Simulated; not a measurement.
# CH₄OSi: a spread of methods and bases

How do the results and run time of CH₄OSi respond when the settings are drawn wide?

Method: the settings change from run to run; program: unnamed code, Gaussian basis.

**1. The molecule**

The geometry comes from an earlier relaxation with PBE0-D4 in a triple-zeta def2 set; it is a stationary point, not always the lowest conformer.

SMILES `C[Si]O`, 7 atoms, charge 0, spin multiplicity 1.

Atoms are counted from 1 here; the program's logs count them from 0.

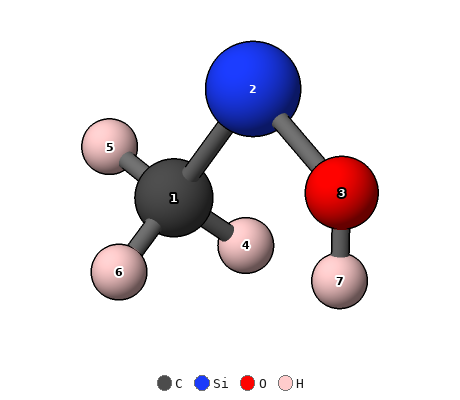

The structure; carbon dark grey, silicon blue, oxygen red, hydrogen pink; atoms are numbered from 1 in the order of the file.

Coordinates:

```xyz
7
charge 0, multiplicity 1
C    -0.6260    0.4700   -0.2771
Si    1.2004    0.1474   -0.7142
O     1.5852   -0.9918    0.4241
H    -1.2073   -0.4581   -0.3525
H    -1.0882    1.2126   -0.9317
H    -0.7136    0.8279    0.7569
H     0.9108   -1.2760    1.0488
```

**2. B2GP-PLYP/def2-mTZVP**

Set apart from the defaults: multiplicity 3, coordinates scaled by 0.92, the search for lower states set to light.

in.yaml reads:

```yaml
crystal:
  periodic: [false, false, false]
  atoms:
    - {symbol: C, position_ang: [-0.575905, 0.432394, -0.254911]}
    - {symbol: Si, position_ang: [1.104353, 0.135629, -0.657099]}
    - {symbol: O, position_ang: [1.458414, -0.912500, 0.390196]}
    - {symbol: H, position_ang: [-1.110674, -0.421449, -0.324277]}
    - {symbol: H, position_ang: [-1.001107, 1.115568, -0.857169]}
    - {symbol: H, position_ang: [-0.656551, 0.761676, 0.696380]}
    - {symbol: H, position_ang: [0.837958, -1.173878, 0.964927]}
basis:
  gaussian: {orbitals: def2-mTZVP}
magnetization: {spin_polarized: true, initial_magnetization: 2}
hamiltonian: {xc: {name: B2GP-PLYP}}
scf: {lower_state_search: light}
output: {forces: true}
```

Command:

```console
> dft run in.yaml --threads 2 --pin off --events-out ev --progress --plain --max-ram 32768MiB --backend cpu
```

The program printed (excerpt; [...] marks lines left out):

```text
Functional definition: B2GP-PLYP
  name "B2GP-PLYP"
  cite "Karton, Tarnopolsky, Lamère, Schatz & Martin, J. Phys. Chem. A 112, 12868 (2008) doi:10.1021/jp801805p"
  cite "Becke, Phys. Rev. A 38, 3098 (1988) doi:10.1103/PhysRevA.38.3098"
  cite "Lee, Yang & Parr, Phys. Rev. B 37, 785 (1988) doi:10.1103/PhysRevB.37.785"
[...]
712 factors; integrals over basis functions are off by at most 1.0e-3 eV
[...]
mean field -11011.71949747 eV, -404.6732275204 hartree, gradient 2.4e-6 eV, S^2 2.002696; 0 other end points of the search recorded, 0 dependent functions left out
7 core orbitals not correlated: weight in the atoms' cores, before any rotation towards them, 1.000 or more for the frozen orbitals, at most 0.000 for the correlated occupied ones
reference -11011.71960104 eV, -404.6732313266 hartree; 10, 8 occupied and 60, 62 virtual orbitals, 712 factors
second order -12.16996147 eV of doubles, -0.00000000 eV of singles
[...]
Total energy: -11016.10078717 eV, -404.8342369472 hartree
Atom 0 at    -0.575905     0.432394    -0.254911 Å, force    -0.133531     0.744047    -0.786894 eV/Å
Atom 1 at     1.104353     0.135629    -0.657099 Å, force     1.153909     3.260523    -4.262469 eV/Å
Atom 2 at     1.458414    -0.912500     0.390196 Å, force     5.997635    -3.030687     0.830669 eV/Å
Atom 3 at    -1.110674    -0.421449    -0.324277 Å, force    -1.729044    -2.925483    -0.423240 eV/Å
Atom 4 at    -1.001107     1.115568    -0.857169 Å, force    -1.761041     2.438747    -2.043706 eV/Å
Atom 5 at    -0.656551     0.761676     0.696380 Å, force    -0.129504     1.251990     3.184231 eV/Å
Atom 6 at     0.837958    -1.173878     0.964927 Å, force    -3.398425    -1.739137     3.501410 eV/Å
Dipole moment:    -0.352910     0.021535     0.131959 e Å
```

Wall time 5.5 s (2 threads, shared host).

Largest force 6.771 eV/Å, dipole 1.81 D, ⟨S²⟩ 2.003.

**3. PBEsol/cc-pVTZ-DK**

Options: the search for lower states set to light.

in.yaml reads:

```yaml
crystal:
  periodic: [false, false, false]
  atoms:
    - {symbol: C, position_ang: [-0.625983, 0.469993, -0.277078]}
    - {symbol: Si, position_ang: [1.200384, 0.147423, -0.714238]}
    - {symbol: O, position_ang: [1.585233, -0.991848, 0.424126]}
    - {symbol: H, position_ang: [-1.207255, -0.458097, -0.352475]}
    - {symbol: H, position_ang: [-1.088160, 1.212574, -0.931706]}
    - {symbol: H, position_ang: [-0.713643, 0.827909, 0.756934]}
    - {symbol: H, position_ang: [0.910824, -1.275954, 1.048834]}
basis:
  gaussian: {orbitals: cc-pVTZ-DK}
hamiltonian: {xc: {name: PBEsol}}
scf: {lower_state_search: light}
```

The command is unchanged.

The program printed:

```text
Functional definition: PBEsol
  name "PBEsol"
  cite "Perdew et al., Phys. Rev. Lett. 100, 136406 (2008) doi:10.1103/PhysRevLett.100.136406"
  cite "Perdew, Burke & Ernzerhof, Phys. Rev. Lett. 77, 3865 (1996) doi:10.1103/PhysRevLett.77.3865"
  parent pbesol
  exchange = pbesol_x
  correlation = pbesol_c
841 factors; their error is unknown
mean field evaluation 1: about -10999.4643 eV, gradient 8.3e1 eV
mean field evaluation 2: about -10946.2208 eV, gradient 1.6e2 eV
mean field evaluation 4: about -11012.2717 eV, gradient 1.5e1 eV
mean field evaluation 8: about -11012.7984 eV, gradient 1.9e-1 eV
mean field evaluation 16: about -11012.7616 eV, gradient 1.7e-4 eV
mean field -11012.76160217 eV, -404.7115241618 hartree, gradient 5.7e-5 eV, S^2 0.000000; 0 other end points of the search recorded, 0 dependent functions left out
reference -11012.76163572 eV, -404.7115253947 hartree; 16, 16 occupied and 134, 134 virtual orbitals, 841 factors
Total energy: -11012.76163572 eV, -404.7115253947 hartree
Relativity: scalar
```

Wall time 1.8 s (2 threads, shared host).

**4. RPA/def2-SVPD**

Options: atoms shaken by 0.15 Å, the search for lower states set to light.

in.yaml reads:

```yaml
crystal:
  periodic: [false, false, false]
  atoms:
    - {symbol: C, position_ang: [-0.720273, 0.392056, -0.267865]}
    - {symbol: Si, position_ang: [1.337477, 0.475517, -0.781582]}
    - {symbol: O, position_ang: [1.469631, -0.871618, 0.393677]}
    - {symbol: H, position_ang: [-0.934238, -0.517330, -0.377436]}
    - {symbol: H, position_ang: [-0.983877, 1.240307, -1.179636]}
    - {symbol: H, position_ang: [-0.557452, 0.863328, 0.685015]}
    - {symbol: H, position_ang: [0.865025, -1.375388, 1.174629]}
basis:
  gaussian: {orbitals: def2-SVPD}
hamiltonian: {xc: {name: HF}}
correlation: {method: rpa}
scf: {lower_state_search: light}
```

Launched as before.

The program printed:

```text
Functional definition: HF
  name "HF"
  cite "Fock, Z. Phys. 61, 126 (1930) doi:10.1007/BF01340294"
  parent pbe
  exchange = exact_x
  correlation = 0
971 factors; integrals over basis functions are off by at most 1.0e-3 eV
mean field evaluation 1: about -10981.0982 eV, gradient 4.3e1 eV
mean field evaluation 2: about -10981.0985 eV, gradient 4.3e1 eV
mean field evaluation 4: about -10985.3897 eV, gradient 4.1e0 eV
mean field evaluation 8: about -10985.4571 eV, gradient 3.6e-1 eV
mean field -10985.45828679 eV, -403.7081458285 hartree, gradient 3.0e-6 eV, S^2 0.000000; 0 other end points of the search recorded, 0 dependent functions left out
7 core orbitals not correlated: weight in the atoms' cores, before any rotation towards them, 1.000 or more for the frozen orbitals, at most 0.000 for the correlated occupied ones
reference -10985.45828679 eV, -403.7081458285 hartree; 9, 9 occupied and 83, 83 virtual orbitals, 971 factors
Total energy: -10999.57107386 eV, -404.2267811871 hartree
```

It took 1.7 s on 2 threads, shared host.

**5. HSE06/cc-pVDZ**

This run has charge +1, multiplicity 2, D4 dispersion.

in.yaml reads:

```yaml
crystal:
  periodic: [false, false, false]
  atoms:
    - {symbol: C, position_ang: [-0.625983, 0.469993, -0.277078]}
    - {symbol: Si, position_ang: [1.200384, 0.147423, -0.714238]}
    - {symbol: O, position_ang: [1.585233, -0.991848, 0.424126]}
    - {symbol: H, position_ang: [-1.207255, -0.458097, -0.352475]}
    - {symbol: H, position_ang: [-1.088160, 1.212574, -0.931706]}
    - {symbol: H, position_ang: [-0.713643, 0.827909, 0.756934]}
    - {symbol: H, position_ang: [0.910824, -1.275954, 1.048834]}
basis:
  gaussian: {orbitals: cc-pVDZ}
total_charge: 1
magnetization: {spin_polarized: true, initial_magnetization: 1}
hamiltonian: {xc: {name: HSE06}, dispersion: d4}
output: {forces: true}
```

Same command.

The program printed (excerpt; [...] marks lines left out):

```text
Functional definition: HSE06
  name "HSE06"
  cite "Heyd, Scuseria & Ernzerhof, J. Chem. Phys. 118, 8207 (2003) doi:10.1063/1.1564060"
  cite "Krukau, Vydrov, Izmaylov & Scuseria, J. Chem. Phys. 125, 224106 (2006) doi:10.1063/1.2404663"
  cite "Heyd & Scuseria, J. Chem. Phys. 120, 7274 (2004) doi:10.1063/1.1668634"
  cite "Ernzerhof & Perdew, J. Chem. Phys. 109, 3313 (1998) doi:10.1063/1.476928"
  cite "Perdew, Burke & Ernzerhof, Phys. Rev. Lett. 77, 3865 (1996) doi:10.1103/PhysRevLett.77.3865"
  parent pbe
[...]
  # The whole range is PBE's own exchange, as in plane waves. The composition of these papers is wPBEh.
[...]
618 factors; integrals over basis functions are off by at most 1.1e-3 eV
67 factors; integrals over basis functions are off by at most 5.7e-7 eV
[...]
mean field -11011.08625350 eV, -404.6499562338 hartree, gradient 5.0e-5 eV, S^2 0.756459; 0 other end points of the search recorded, 0 dependent functions left out
[...]
reference -11011.08628279 eV, -404.6499573101 hartree; 16, 15 occupied and 50, 51 virtual orbitals, 618 factors
Total energy: -11011.15415533 eV, -404.6524515800 hartree
Atom 0 at    -0.625983     0.469993    -0.277078 Å, force    -0.722992     0.871091    -0.679646 eV/Å
Atom 1 at     1.200384     0.147423    -0.714238 Å, force    -0.721884    -1.327447     1.843030 eV/Å
Atom 2 at     1.585233    -0.991848     0.424126 Å, force     0.996622     0.803712    -1.363195 eV/Å
Atom 3 at    -1.207255    -0.458097    -0.352475 Å, force     0.284590    -0.452114    -0.251327 eV/Å
Atom 4 at    -1.088160     1.212574    -0.931706 Å, force    -0.061347     0.202246    -0.207193 eV/Å
Atom 5 at    -0.713643     0.827909     0.756934 Å, force     0.509561     0.139628     0.260137 eV/Å
Atom 6 at     0.910824    -1.275954     1.048834 Å, force    -0.284549    -0.237116     0.398194 eV/Å
Dipole moment:    -0.290993     0.253327    -0.161927 e Å
```

It took 2.5 s on 2 threads, shared host.

Largest force 2.383 eV/Å, ⟨S²⟩ 0.756.

**6. CAM-B3LYP/6-31G**

Edit in.yaml of step 5 so:

```diff
@@ -11,6 +11,4 @@
 basis:
-  gaussian: {orbitals: cc-pVDZ}
-total_charge: 1
-magnetization: {spin_polarized: true, initial_magnetization: 1}
-hamiltonian: {xc: {name: HSE06}, dispersion: d4}
+  gaussian: {orbitals: 6-31G}
+hamiltonian: {xc: {name: CAM-B3LYP}}
 output: {forces: true}
```

Launched as before.

The program printed (excerpt; [...] marks lines left out):

```text
Functional definition: CAM-B3LYP
  name "CAM-B3LYP"
  cite "Yanai, Tew & Handy, Chem. Phys. Lett. 393, 51 (2004) doi:10.1016/j.cplett.2004.06.011"
  cite "Iikura, Tsuneda, Yanai & Hirao, J. Chem. Phys. 115, 3540 (2001) doi:10.1063/1.1383587"
  cite "Becke, Phys. Rev. A 38, 3098 (1988) doi:10.1103/PhysRevA.38.3098"
  cite "Lee, Yang & Parr, Phys. Rev. B 37, 785 (1988) doi:10.1103/PhysRevB.37.785"
  cite "Vosko, Wilk & Nusair, Can. J. Phys. 58, 1200 (1980) doi:10.1139/p80-159"
[...]
  # Exact exchange under (alpha + beta erf(omega r))/r, Becke's under what is left of 1/r.
[...]
470 factors; integrals over basis functions are off by at most 2.3e-4 eV
219 factors; integrals over basis functions are off by at most 6.7e-6 eV
[...]
mean field -11023.22414389 eV, -405.0960154784 hartree, gradient 4.6e-5 eV, S^2 0.000000; 0 other end points of the search recorded, 0 dependent functions left out
[...]
reference -11023.22423386 eV, -405.0960187848 hartree; 16, 16 occupied and 23, 23 virtual orbitals, 470 factors
Total energy: -11023.22423386 eV, -405.0960187848 hartree
Atom 0 at    -0.625983     0.469993    -0.277078 Å, force    -0.504487    -0.060420     0.293714 eV/Å
Atom 1 at     1.200384     0.147423    -0.714238 Å, force     0.541897     1.732693    -2.230921 eV/Å
Atom 2 at     1.585233    -0.991848     0.424126 Å, force     0.206954    -1.119768     1.195681 eV/Å
Atom 3 at    -1.207255    -0.458097    -0.352475 Å, force    -0.102654    -0.019305     0.006929 eV/Å
Atom 4 at    -1.088160     1.212574    -0.931706 Å, force     0.057119    -0.007779    -0.017418 eV/Å
Atom 5 at    -0.713643     0.827909     0.756934 Å, force    -0.080717     0.035800     0.055800 eV/Å
Atom 6 at     0.910824    -1.275954     1.048834 Å, force    -0.118110    -0.561220     0.696215 eV/Å
Dipole moment:    -0.565568     0.001828     0.248255 e Å
```

It took 1.2 s on 2 threads, shared host.

Largest force 2.876 eV/Å, dipole 2.97 D.

(Part 1 of 2 ends here.)
